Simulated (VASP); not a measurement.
# Mg3Sb2 with LDA: from relaxation to properties, part 3 of 6

How well does LDA reproduce what experiment finds for Mg3Sb2? The cell is relaxed first, and properties follow on it. The start is a cell from a database of measured crystal structures.

VASP 6.6.1; LDA; plane waves and PAW (Mg, Sb).

So far, gap on the k-mesh (eV): 0.147 in steps 2, 3 and 4.

The database entry behind the starting cell differs from later determinations by our own check (about 0.5 % long), so it need not match the best structure at ambient conditions.

**5. Bands along the symmetry lines (LDA)**

Levels along the symmetry lines show where the bands peak and cross; KPOINTS_OPT computes them in the converged potential.

The input, INCAR:

```
SYSTEM = Mg3Sb2
PREC = Accurate
ENCUT = 400
EDIFF = 1E-06
NELM = 100
ISMEAR = 1
SIGMA = 0.2
LREAL = .FALSE.
ALGO = Normal
GGA = CA
NBANDS = 23
LORBIT = 11
LWAVE = .FALSE.
LCHARG = .FALSE.
KPAR = 4
```

The input, POSCAR:

```
Mg3Sb2
1.0
    4.4993315010      0.0000000000      0.0000000000
   -2.2496657505      3.8965353799      0.0000000000
    0.0000000000      0.0000000000      7.1170229015
Mg Sb
3 2
Direct
    0.3333333333      0.6666666667      0.6322715899
    0.6666666667      0.3333333333      0.3677284101
    0.0000000000      0.0000000000      0.0000000000
    0.3333333333      0.6666666667      0.2243603282
    0.6666666667      0.3333333333      0.7756396718
```

The input, KPOINTS:

```
Automatic mesh
0
Gamma
6 6 3
0 0 0
```

The input, KPOINTS_OPT:

```
Line mode
16
Line-mode
Reciprocal
  0.00000000   0.00000000   0.00000000 GAMMA
  0.50000000   0.00000000   0.00000000 M

  0.50000000   0.00000000   0.00000000 M
  0.33333333   0.33333333   0.00000000 K

  0.33333333   0.33333333   0.00000000 K
  0.00000000   0.00000000   0.00000000 GAMMA

  0.00000000   0.00000000   0.00000000 GAMMA
  0.00000000   0.00000000   0.50000000 A

  0.00000000   0.00000000   0.50000000 A
  0.50000000   0.00000000   0.50000000 L

  0.50000000   0.00000000   0.50000000 L
  0.33333333   0.33333333   0.50000000 H

  0.33333333   0.33333333   0.50000000 H
  0.00000000   0.00000000   0.50000000 A

  0.50000000   0.00000000   0.50000000 L
  0.50000000   0.00000000   0.00000000 M

  0.33333333   0.33333333   0.00000000 K
  0.33333333   0.33333333   0.50000000 H
```

PAW data sets: Mg and Sb (LDA family, release 64).

On the command line:

```
$ mpirun -np 4 vasp_std
```

The log of the run:

```text
[... set-up lines as in an earlier step ...]
 entering main loop
       N       E                     dE             d eps       ncg     rms          rms(c)
DAV:   1     0.304292271979E+02    0.30429E+02   -0.40909E+03   782   0.423E+02
DAV:   2    -0.150496165146E+02   -0.45479E+02   -0.41387E+02   958   0.801E+01
DAV:   3    -0.177371352024E+02   -0.26875E+01   -0.26631E+01   986   0.195E+01
DAV:   4    -0.177622199731E+02   -0.25085E-01   -0.25081E-01   902   0.228E+00
DAV:   5    -0.177626410823E+02   -0.42111E-03   -0.42110E-03   978   0.309E-01    0.471E+00
DAV:   6    -0.171917550418E+02    0.57089E+00   -0.36635E-01   887   0.212E+00    0.265E+00
DAV:   7    -0.170671812389E+02    0.12457E+00   -0.28742E-01   936   0.180E+00    0.104E+00
DAV:   8    -0.170619078095E+02    0.52734E-02   -0.22866E-02   845   0.581E-01    0.228E-01
DAV:   9    -0.170619046864E+02    0.31230E-05   -0.60225E-04   964   0.126E-01    0.967E-02
DAV:  10    -0.170618818085E+02    0.22878E-04   -0.88095E-05   901   0.381E-02    0.252E-02
DAV:  11    -0.170618814771E+02    0.33139E-06   -0.11766E-05   985   0.138E-02    0.370E-03
DAV:  12    -0.170618812056E+02    0.27143E-06   -0.14354E-06   856   0.471E-03
   1 F= -.17061881E+02 E0= -.17062512E+02  d E =0.189153E-02
 Start KPOINTS_OPT (optional k-point list driver)
k-point batch [1-17\144]
       N       E                     dE             ncg
DAV:   1     0.988420543193E+03   -0.24520E+04      782
DAV:   2     0.219980186109E+03   -0.76844E+03      922
DAV:   3     0.172366712786E+03   -0.47613E+02     1000
DAV:   4     0.171900504966E+03   -0.46621E+00      866
DAV:   5     0.171893957456E+03   -0.65475E-02      957
DAV:   6     0.171893809303E+03   -0.14815E-03      880
DAV:   7     0.171893804947E+03   -0.43563E-05      941
DAV:   8     0.171893804826E+03   -0.12085E-06      598
[...]
k-point batch [137-144\144]
       N       E                     dE             ncg
DAV:   1     0.408471378971E+04   -0.32388E+04      368
DAV:   2     0.375234649770E+04   -0.33237E+03      485
DAV:   3     0.373355621635E+04   -0.18790E+02      473
DAV:   4     0.373338624585E+04   -0.16997E+00      466
DAV:   5     0.373338362720E+04   -0.26187E-02      473
DAV:   6     0.373338356686E+04   -0.60336E-04      466
DAV:   7     0.373338356511E+04   -0.17485E-05      457
DAV:   8     0.373338356507E+04   -0.46382E-07      338
```

It took 41 s on 4 MPI ranks of Intel Xeon Platinum 8259CL at 2.50GHz (Skylake/Cascade Lake), shared host; peak memory 0.8 GiB; 2.7 min of CPU time.

Parts of OUTCAR (step 5):

```text
   k-points           NKPTS =     17   k-points in BZ     NKDIM =     17   number of bands    NBANDS=     23

   NELECT =      16.0000    total number of electrons

 E-fermi :   4.8110

 k-point     1 :       0.0000    0.0000    0.0000
  band No.  band energies     occupation
    ...
      4       3.5924      2.00000
      5       3.5924      2.00000
      6       4.3326      2.00370
      7       4.3326      2.00370
      8       4.7633      1.39099
      9       5.9826     -0.00000
     10       5.9903     -0.00000
     11       7.8015     -0.00000
     12       7.8015     -0.00000
     13       8.5874     -0.00000
    ...

  Total       -0.0314757     -0.0314757     -0.0357777     -0.0000000      0.0000000      0.0000000
  in kB       -0.4041678     -0.4041678     -0.4594072     -0.0000000      0.0000000      0.0000000
  external PRESSURE =      -0.4225809 kB  Pullay stress =       0.0000000 kB

 POSITION                                       TOTAL-FORCE (eV/Angst)
 -----------------------------------------------------------------------------------
     -0.00000      2.59769      4.49989         0.000000     -0.000000     -0.002686
      2.24967      1.29885      2.61713         0.000000      0.000000      0.002686
      0.00000      0.00000      0.00000         0.000000      0.000000      0.000000
     -0.00000      2.59769      1.59678         0.000000      0.000000     -0.000026
      2.24967      1.29885      5.52025        -0.000000      0.000000      0.000026
 -----------------------------------------------------------------------------------
    total drift:                               -0.000000      0.000000     -0.000000

  FREE ENERGIE OF THE ION-ELECTRON SYSTEM (eV)
  ---------------------------------------------------
  free  energy   TOTEN  =       -17.0618812056 eV

  energy  without entropy=      -17.0637727384  energy(sigma->0) =      -17.06251172

[... 8 parts as in an earlier step ...]

[... 8 further parts left out ...]
```

Spin-orbit coupling is off here; with elements this heavy it splits and shifts levels by tenths of an eV or more.

This step gave:

```
SCF cycles                        : 12
bands                             : 23
pressure                          : -0.04226 GPa
least gap on mesh and path        : 0.1474 eV
least direct gap on mesh and path : 1.219 eV
```

The electronic bands at the labelled points (eV, zero at the valence-band top; v1 is the highest filled band, c1 the lowest empty one):

| point | v4 | v3 | v2 | v1 | c1 | c2 | c3 | c4 |
| --- | --- | --- | --- | --- | --- | --- | --- | --- |
| Γ | -1.17 | -0.43 | -0.43 | 0.00 | 1.22 | 1.23 | 3.04 | 3.04 |
| M | -3.43 | -2.44 | -2.34 | -0.95 | 0.30 | 1.98 | 2.10 | 2.77 |
| K | -3.77 | -2.72 | -2.72 | -2.67 | 0.15 | 4.19 | 4.30 | 4.30 |
| Γ | -1.17 | -0.43 | -0.43 | 0.00 | 1.22 | 1.23 | 3.04 | 3.04 |
| A | -0.82 | -0.82 | -0.80 | -0.80 | 1.77 | 1.93 | 2.68 | 2.68 |
| L | -1.99 | -1.76 | -1.72 | -1.64 | 0.44 | 1.24 | 1.70 | 2.10 |
| H | -4.23 | -3.52 | -1.05 | -1.05 | 1.75 | 1.75 | 2.46 | 2.60 |
| A | -0.82 | -0.82 | -0.80 | -0.80 | 1.77 | 1.93 | 2.68 | 2.68 |
| jump to L | -1.99 | -1.76 | -1.72 | -1.64 | 0.44 | 1.24 | 1.70 | 2.10 |
| M | -3.43 | -2.44 | -2.34 | -0.95 | 0.30 | 1.98 | 2.10 | 2.77 |
| jump to K | -3.77 | -2.72 | -2.72 | -2.67 | 0.15 | 4.19 | 4.30 | 4.30 |
| H | -4.23 | -3.52 | -1.05 | -1.05 | 1.75 | 1.75 | 2.46 | 2.60 |

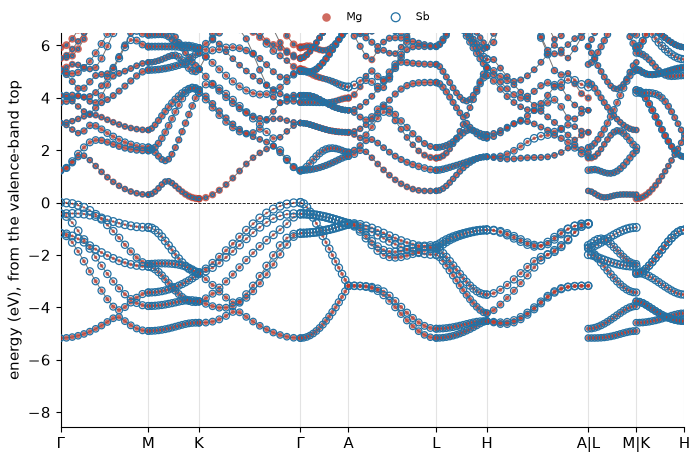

Electronic bands along the path; dots are coloured as in the legend, and their area grows with the weight.

The path finds the gap of the mesh within 0.02 eV, so the mesh comes close to both band edges.

**6. Density of states (LDA)**

Here the states are counted by energy and projected on the atoms. The mesh is finer than in the run before.

INCAR: that of step 5 with these lines changed.

```diff
@@ -5,3 +5,3 @@
 NELM = 100
-ISMEAR = 1
+ISMEAR = -5
 SIGMA = 0.2
@@ -15 +15,2 @@
 KPAR = 4
+NEDOS = 2001
```

POSCAR is that of step 5.

The input, KPOINTS:

```
Automatic mesh
0
Gamma
9 9 5
0 0 0
```

On the command line:

```
$ mpirun -np 4 vasp_std
```

The log of the run:

```text
[... set-up lines as in an earlier step ...]
 entering main loop
       N       E                     dE             d eps       ncg     rms          rms(c)
DAV:   1     0.315621334331E+02    0.31562E+02   -0.41395E+03  2300   0.425E+02
DAV:   2    -0.150535542394E+02   -0.46616E+02   -0.42385E+02  2839   0.808E+01
DAV:   3    -0.177536168051E+02   -0.27001E+01   -0.26745E+01  2969   0.197E+01
DAV:   4    -0.177799483185E+02   -0.26332E-01   -0.26326E-01  2608   0.231E+00
DAV:   5    -0.177803858145E+02   -0.43750E-03   -0.43749E-03  2933   0.315E-01    0.469E+00
DAV:   6    -0.172200830122E+02    0.56030E+00   -0.36073E-01  2489   0.210E+00    0.264E+00
DAV:   7    -0.170985445850E+02    0.12154E+00   -0.27792E-01  2798   0.177E+00    0.104E+00
DAV:   8    -0.170934293277E+02    0.51153E-02   -0.21501E-02  2545   0.566E-01    0.189E-01
DAV:   9    -0.170934157503E+02    0.13577E-04   -0.53552E-04  2811   0.118E-01    0.106E-01
DAV:  10    -0.170934081317E+02    0.76186E-05   -0.62511E-05  2707   0.320E-02    0.527E-02
DAV:  11    -0.170934058502E+02    0.22816E-05   -0.17655E-05  2742   0.155E-02    0.335E-03
DAV:  12    -0.170934058434E+02    0.67292E-08   -0.19591E-06  2663   0.555E-03
   1 F= -.17093406E+02 E0= -.17093406E+02  d E =0.000000E+00
```

Run time: 23 s. Hardware: 4 MPI ranks; peak memory 0.88 GiB.

From OUTCAR (step 6):

```text
   k-points           NKPTS =     50   k-points in BZ     NKDIM =     50   number of bands    NBANDS=     23

   NELECT =      16.0000    total number of electrons

 E-fermi :   4.7633

 k-point     1 :       0.0000    0.0000    0.0000
  band No.  band energies     occupation
    ...
      4       3.5874      2.00000
      5       3.5874      2.00000
      6       4.3271      2.00000
      7       4.3271      2.00000
      8       4.7583      2.00000
      9       5.9803      0.00000
     10       5.9891      0.00000
     11       7.8010      0.00000
     12       7.8010      0.00000
     13       8.5865      0.00000
    ...

  Total       -0.0197363     -0.0197363     -0.0307740     -0.0000000      0.0000000      0.0000000
  in kB       -0.2534258     -0.2534258     -0.3951572     -0.0000000      0.0000000      0.0000000
  external PRESSURE =      -0.3006696 kB  Pullay stress =       0.0000000 kB

 POSITION                                       TOTAL-FORCE (eV/Angst)
 -----------------------------------------------------------------------------------
     -0.00000      2.59769      4.49989         0.000000      0.000000     -0.005301
      2.24967      1.29885      2.61713        -0.000000     -0.000000      0.005301
      0.00000      0.00000      0.00000        -0.000000      0.000000      0.000000
     -0.00000      2.59769      1.59678         0.000000     -0.000000     -0.010175
      2.24967      1.29885      5.52025        -0.000000      0.000000      0.010175
 -----------------------------------------------------------------------------------
    total drift:                               -0.000000      0.000000     -0.000000

  FREE ENERGIE OF THE ION-ELECTRON SYSTEM (eV)
  ---------------------------------------------------
  free  energy   TOTEN  =       -17.0934058434 eV

  energy  without entropy=      -17.0934058434  energy(sigma->0) =      -17.09340584

[... 6 parts as in an earlier step ...]

[... 10 further parts left out ...]
```

Numbers from this step:

```yaml
irreducible_k_points: 50
free_energy_toten: -17.09 eV
fermi_energy: 4.763 eV
pressure: -0.03007 GPa
gap_on_the_k_mesh: 0.1536 eV
least_direct_gap_on_the_k_mesh: 1.222 eV
```

The density of states has structure finer than the step of the table below, so its rows give means over 1 eV, whole bins alone (the curve runs from -12.0 to 4.30 eV). Peaks (eV: height): total -9.0: 6.62, -1.1: 4.97, 2.8: 4.75, 3.2: 4.54; Sb p -4.6: 0.718, -1.1: 1.59, 3.8: 0.348; Mg s -4.6: 0.339, 0.8: 0.255, 2.3: 0.242, 2.8: 0.269; Mg p -1.1: 0.179, 2.8: 0.279, 3.2: 0.354, 3.8: 0.275; Sb s -9.0: 3.72.

States under -12.0 eV and over 4.3 eV are left out. The density of states by energy, zero at the valence-band top; means over each step; values in states/eV/cell:

| energy (eV) | total | Sb p | Mg s | Mg p | Sb s | Sb d |
| --- | --- | --- | --- | --- | --- | --- |
| -11 | 0.0237 | 2.0e-5 | 0.00103 | 2.5e-5 | 0.0100 | 0 |
| -10 | 1.35 | 0.00418 | 0.0376 | 0.00900 | 0.633 | 5.0e-7 |
| -9 | 2.62 | 0.00651 | 0.0250 | 0.0287 | 1.41 | 2.1e-4 |
| -8 | 0 | 0 | 0 | 0 | 0 | 0 |
| -7 | 0 | 0 | 0 | 0 | 0 | 0 |
| -6 | 0 | 0 | 0 | 0 | 0 | 0 |
| -5 | 1.43 | 0.248 | 0.125 | 0.0203 | 0.0212 | 0.00111 |
| -4 | 2.34 | 0.431 | 0.166 | 0.0472 | 0.0776 | 0.00312 |
| -3 | 2.35 | 0.509 | 0.103 | 0.0794 | 0.0562 | 0.00623 |
| -2 | 3.09 | 0.811 | 0.0631 | 0.125 | 0.0363 | 0.0102 |
| -1 | 2.66 | 0.854 | 0.0226 | 0.0918 | 0.0206 | 0.00722 |
| 0 | 0.231 | 0.0479 | 0.0203 | 0.00544 | 0.00433 | 0.00400 |
| 1 | 1.56 | 0.0881 | 0.206 | 0.0596 | 0.0447 | 0.0521 |
| 2 | 2.65 | 0.149 | 0.189 | 0.127 | 0.122 | 0.0962 |
| 3 | 3.44 | 0.246 | 0.165 | 0.230 | 0.0851 | 0.162 |

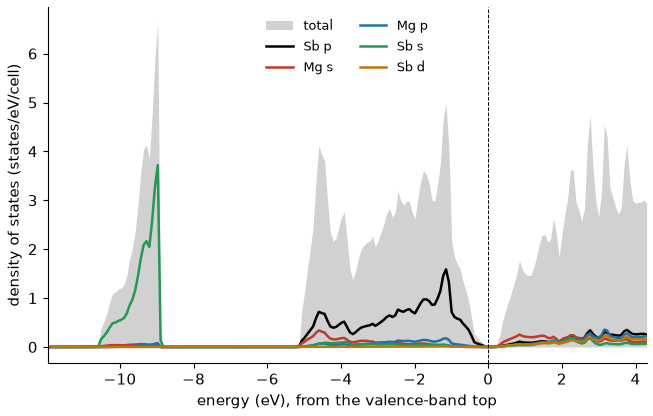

Density of states against energy.

The gap on this mesh is 0.15 eV. In the top eV of the valence band the largest shares in the PAW spheres are Sb p 35 %. The rest lies in smaller channels or between the spheres.

(Part 3 of 6 ends here.)

[Lines on the potential files, build, host, timing and source positions are cut from VASP's logs without a mark.]

[Logs are printed without paths, hosts, clocks, repeated set-up lines and the standing remarks that a program may print on its own settings, such as how far it seeks lower states.]

[Hosts, paths, dates, database ids (printed as entryN), source tags and the programs' standing remarks are cut or masked in the printed files.]

[A measured line is paired with the nearest computed mode of its activity, which favours agreement.]

[In band tables of VASP the shares of atoms and orbitals are scaled to a sum of 1 inside the atoms' spheres.]
